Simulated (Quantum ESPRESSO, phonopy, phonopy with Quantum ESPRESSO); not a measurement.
# Grüneisen parameters and expansion of AgBr (Fm-3m), part 8 of 8

Which modes of AgBr drive its thermal expansion?

Measurements to reproduce:
- volume expansion coefficient 102.3 1e-6/K near room temperature (given in “Descriptors for thermal expansion in solids”, 2017, arXiv:1701.03966)

Quantum ESPRESSO 7.5; DFT LDA, scalar-relativistic, plane waves, GBRV ultrasoft pseudopotentials.

So far. Step 25 (Self-consistent run, V/V0 1.085): The run ends at a pressure of -4.41 GPa. Step 26 (Zone-centre response): The Born charges sum to zero within 9.0e-4 e; the rest is removed before use. Acoustic frequencies in this log differ from zero by the error of the sum rule, which ph.x does not impose.

The database entry behind the starting cell differs from later determinations by our own check (about 0.6 % short of the room-temperature cell), so it need not match the best structure at ambient conditions.

## Step 27: A displaced supercell

One atom (for the harmonic constants) or a pair of atoms (for the cubic ones) is moved by a few hundredths of an ångström; the forces on all atoms give a column of force constants. The threshold is tight because the forces are small.

System of this step: AgBr. Symmetry: Imm2, No. 44, orthorhombic system. The conventional cell has a = 8.091 Å, b = 11.443 Å, c = 8.091 Å, α = 90.00°, β = 90.00°, γ = 90.00°. Nearest to Ag lie 6 Br at 2.85 to 2.87 Å. Nearest to Ag lie 6 Br at 2.86 Å. Ag has 6 Br at 2.86 Å nearest. Nearest to Br lie 6 Ag at 2.86 Å. Farther neighbours and most contacts between anions are not listed.

disp-00001.in reads:

```
 &control
    calculation='scf',
    prefix='x',
    outdir='./tmp',
    pseudo_dir='./pseudo',
    tprnfor=.true.,
    disk_io='none',
 /
 &system
    ibrav=0,
    nat=16,
    ntyp=2,
    ecutwfc=40.0,
    ecutrho=240.0,
    occupations='fixed',
    nbnd=106,
 /
 &electrons
    conv_thr=1.0d-11,
    mixing_beta=0.7,
    electron_maxstep=100,
 /
ATOMIC_SPECIES
 Ag    107.8682  Ag.upf
 Br     79.9040  Br.upf
CELL_PARAMETERS angstrom
     0.000000000    5.721331665    5.721331665
     5.721331665    0.000000000    5.721331665
     5.721331665    5.721331665    0.000000000
ATOMIC_POSITIONS crystal
 Ag     0.002471826   0.000000000   0.000000000
 Ag     0.500000000   0.000000000   0.000000000
 Ag     0.000000000   0.500000000   0.000000000
 Ag     0.500000000   0.500000000   0.000000000
 Ag     0.000000000   0.000000000   0.500000000
 Ag     0.500000000   0.000000000   0.500000000
 Ag     0.000000000   0.500000000   0.500000000
 Ag     0.500000000   0.500000000   0.500000000
 Br     0.250000000   0.250000000   0.250000000
 Br     0.750000000   0.250000000   0.250000000
 Br     0.250000000   0.750000000   0.250000000
 Br     0.750000000   0.750000000   0.250000000
 Br     0.250000000   0.250000000   0.750000000
 Br     0.750000000   0.250000000   0.750000000
 Br     0.250000000   0.750000000   0.750000000
 Br     0.750000000   0.750000000   0.750000000
K_POINTS automatic
 4 4 4 0 0 0
```

Launch:

```bash
$ OMP_NUM_THREADS=1 mpirun -n 4 pw.x -nk 4 -in disp-00001.in > disp-00001.out
```

Output:

```text
[banner, memory and clock lines left out]
Program PWSCF v.7.5

     Message from routine setup:
     using ibrav=0 with symmetry is DISCOURAGED, use correct ibrav instead

     G-vector sticks info

     bravais-lattice index     =            0
     lattice parameter (alat)  =      15.2901  a.u.
     unit-cell volume          =    2527.6560 (a.u.)^3
     number of atoms/cell      =           16
     number of atomic types    =            2
     number of electrons       =       208.00
[...]
atom    1 type  1   force =     0.00000000   -0.00084867   -0.00084867
     atom    2 type  1   force =     0.00000000    0.00022926    0.00022926
     atom    3 type  1   force =     0.00018315   -0.00000572    0.00004610
[...]
atom   15 type  2   force =    -0.00000203   -0.00003052   -0.00003052
     atom   16 type  2   force =     0.00000067   -0.00000609   -0.00000609

     Total force =     0.001476     Total SCF correction =     0.000004
     Message from routine punch:
     Nothing written, as per user request (disk_io='none')
[key lines of the parts left out:]
!    total energy              =   -2738.38158205 Ry
convergence has been achieved in  14 iterations
```

It took 3.1 min on 4 MPI ranks of AMD EPYC 7B13 (Zen 3), shared host; 12 min of CPU time.

## Step 28: Lattice dynamics at this volume, V/V0 1.085

This step: DFT LDA, scalar-relativistic, plane waves, GBRV ultrasoft pseudopotentials (phonopy with Quantum ESPRESSO 4.10.0 / 7.5).

The job ended after 3.1 min (8 threads).

The lowest frequency on the path is -21.1 cm⁻¹, so the cell is unstable here and gives no valid free energy. The highest zone-centre mode (no LO–TO term) moved by -31.6 % for a volume change of +8.5 %.

The time given is that of the 2 pw.x runs on displaced cells behind this step.

## Step 29: How the modes move with volume

This step: DFT LDA, scalar-relativistic, plane waves, GBRV ultrasoft pseudopotentials (phonopy 4.10.0).

Numbers from this step:

* share of modes with a negative Grüneisen parameter: 0.146

Mean Grüneisen, by row:

| T (K) | heat-capacity-weighted mean | root mean square |
| --- | --- | --- |
| 50 | 1.837 | 3.202 |
| 100 | 2.089 | 3.139 |
| 200 | 2.154 | 3.12 |
| 300 | 2.166 | 3.116 |
| 500 | 2.172 | 3.114 |
| 800 | 2.174 | 3.114 |

The mean mode Grueneisen parameter by wavenumber:

| wavenumber (cm⁻¹) | mean mode Grueneisen parameter |
| --- | --- |
| 2.5 | -12.5 |
| 17.6 | -2.25 |
| 32.7 | -0.314 |
| 52.9 | 3.39 |
| 68.0 | 2.31 |
| 83.1 | 2.72 |
| 98.2 | 3.18 |
| 118.4 | 3.26 |
| 133.5 | 2.46 |
| 148.6 | 2.81 |

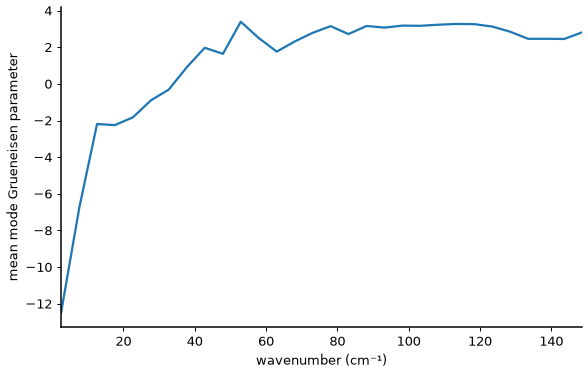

Mean mode Grueneisen parameter against wavenumber.

Volume series, by row:

| V/V0 | V (Å³/atom) | pressure (GPa) | E - E0 (meV/atom) | gap (eV) | zero-point energy (meV/atom) | lowest on the path (cm⁻¹) | highest at Gamma without the LO-TO term (cm⁻¹) |
| --- | --- | --- | --- | --- | --- | --- | --- |
| 0.98 | 21.14 | 1.383 | 3.785 | 0.383 | 16.46 | 0 | 109.2 |
| 1 | 21.58 | -0.035 | 0 | 0.375 | 15.65 | 0 | 101.6 |
| 1.02 | 22.01 | -1.286 | -0.354 | 0.37 | 14.83 | 0 | 94.08 |
| 1.04 | 22.44 | -2.388 | 2.671 | 0.367 | 14.05 | 0 | 86.76 |
| 1.06 | 22.87 | -3.361 | 8.507 | 0.365 | 13.22 | 0 | 79.26 |
| 1.085 | 23.41 | -4.414 | 19.21 | 0.367 | - | -21.1 | 69.46 |

The optical frequency at Gamma without the LO-TO term, mode 4 by V/V0:

| V/V0 | optical frequency at Gamma without the LO-TO term, mode 4 (cm⁻¹) |
| --- | --- |
| 0.9800 | 109 |
| 1.0000 | 102 |
| 1.0200 | 94.1 |
| 1.0400 | 86.8 |
| 1.0600 | 79.3 |
| 1.0850 | 69.5 |

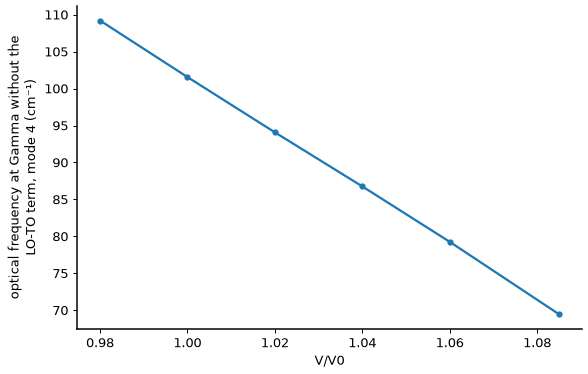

Optical frequency at Gamma without the LO-TO term, mode 4, plotted against V/V0.

Grüneisen at points, by row:

| point | branch | frequency (cm⁻¹) | mode Grüneisen parameter |
| --- | --- | --- | --- |
| Γ | 4 | 101.6 | 3.73 |
| Γ | 6 | 135.6 | 2.03 |
| X | 1 | 30.3 | -2.75 |
| X | 3 | 49.5 | -1.01 |
| X | 4 | 126.8 | 3.15 |
| X | 6 | 151.7 | 2.78 |
| U | 1 | 35.4 | 1.4 |
| U | 2 | 45 | -1.8 |
| U | 3 | 67.9 | 1.36 |
| U | 4 | 110.8 | 3.45 |
| U | 5 | 129.5 | 2.78 |
| U | 6 | 142.1 | 2.98 |
| K | 1 | 35.4 | 1.4 |
| K | 2 | 45 | -1.8 |
| K | 3 | 67.9 | 1.36 |
| K | 4 | 110.8 | 3.45 |
| K | 5 | 129.5 | 2.78 |
| K | 6 | 142.1 | 2.98 |
| L | 1 | 48.3 | 8.43 |
| L | 3 | 75.6 | 3.03 |
| L | 5 | 106.6 | 1.91 |
| L | 6 | 145.6 | 1.95 |
| W | 1 | 40.6 | -2.23 |
| W | 3 | 78.9 | 3.02 |
| W | 4 | 102.6 | 2.68 |
| W | 5 | 137 | 3.06 |

The printed pressures lie 0.73 GPa below −dE/dV of the same runs on average, in a series that spans 5.8 GPa: energy and stress disagree, as they do when the basis is incomplete, so the pressures are not converged.

## Step 30: Quasi-harmonic fit by phonopy

Table of energy (each curve on its own zero) by volume; values in meV/atom:

| volume (Å³/atom) | static | F at 0 K | F at 300 K | F at 600 K |
| --- | --- | --- | --- | --- |
| 21.145 | 4.14 | 5.76 | 11.4 | 18.5 |
| 21.576 | 0.35 | 1.16 | 4.45 | 8.46 |
| 22.008 | 0 | -0.01 | 0.4 | 0.81 |
| 22.439 | 3.02 | 2.23 | -0.4 | -3.73 |
| 22.871 | 8.86 | 7.24 | 0.51 | -7.65 |

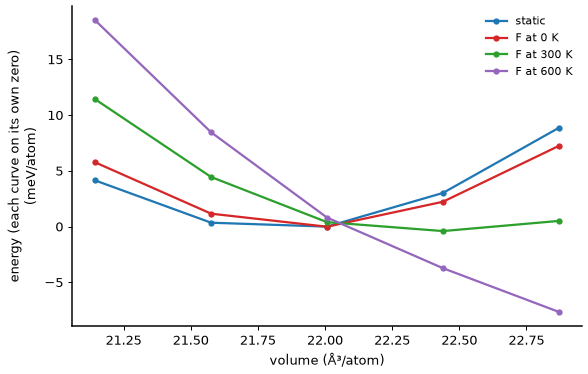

Energy (each curve on its own zero), plotted against volume.

Phonopy-qha, vinet fit of F(V) at each temperature; no electronic free energy. Qha vinet, by row:

| T (K) | fitted volume (Å³/atom) | alpha_V (1e-6/K) | B_T (GPa) | C_P (J/mol-atom/K) | Grueneisen |
| --- | --- | --- | --- | --- | --- |
| 75 | 21.98 | 57.21 | 59.23 | 20.37 | 2.228 |
| 100 | 22.01 | 67.19 | 57.81 | 22.46 | 2.339 |
| 125 | 22.05 | 74.21 | 56.28 | 23.61 | 2.411 |
| 150 | 22.09 | 80.16 | 54.64 | 24.36 | 2.471 |
| 175 | 22.14 | 85.93 | 52.87 | 24.91 | 2.53 |
| 200 | 22.19 | 91.99 | 50.97 | 25.38 | 2.591 |
| 225 | 22.24 | 98.68 | 48.94 | 25.82 | 2.657 |

Volume expansion coefficient, phonopy-qha, Vinet against temperature:

| temperature (K) | volume expansion coefficient, phonopy-qha, Vinet (1e-6/K) |
| --- | --- |
| 75.0 | 57.2 |
| 100.0 | 67.2 |
| 125.0 | 74.2 |
| 150.0 | 80.2 |
| 175.0 | 85.9 |
| 200.0 | 92.0 |
| 225.0 | 98.7 |

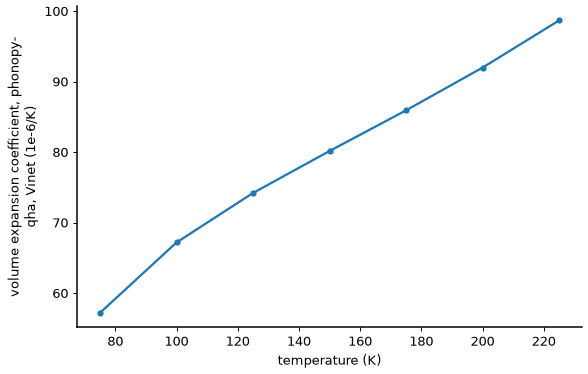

Volume expansion coefficient, phonopy-qha, Vinet against temperature.

## Step 31: Summary of results

| Item | Value |
| --- | --- |
| mean mode Grüneisen parameter at 300 K | 2.17 |

What this shows: The q-mesh is coarse, and the expansion can converge slowly with it. The table stops at 225 K because the fitted bulk modulus falls by over a fifth between 200 and 325 K, a sign that the fit runs away. The heat-capacity-weighted Grüneisen parameter goes from 1.84 at 50 K to 2.17 at 800 K; 15 % of the modes stiffen on expansion. Weighting γ by the density of states and each mode's heat capacity at 300 K, modes below 50 cm⁻¹ give about 5 % of the sum of γC that drives the expansion, those up to 100 cm⁻¹ 43 % and the rest 53 %. Among the labelled points γ is largest for branch 1 at L (48.3 cm⁻¹, 8.4) and most negative for branch 1 at X (30.3 cm⁻¹, -2.8). The supercell is small: only its own wavevectors are exact, and branches between them are interpolated and can be misplaced. The printed pressures lie 0.73 GPa below −dE/dV of the same runs on average, in a series that spans 5.8 GPa: energy and stress disagree, as they do when the basis is incomplete, so the pressures are not converged.

[Logs are printed without paths, hosts, clocks, repeated set-up lines and the standing remarks that a program may print on its own settings, such as how far it seeks lower states.]

[Hosts, paths, dates, database ids (printed as entryN), source tags and the programs' standing remarks are cut or masked in the printed files.]

[A step with changed settings may run another functional than the one named; its input shows which.]

[Of the runs on displaced cells, only some may be shown.]
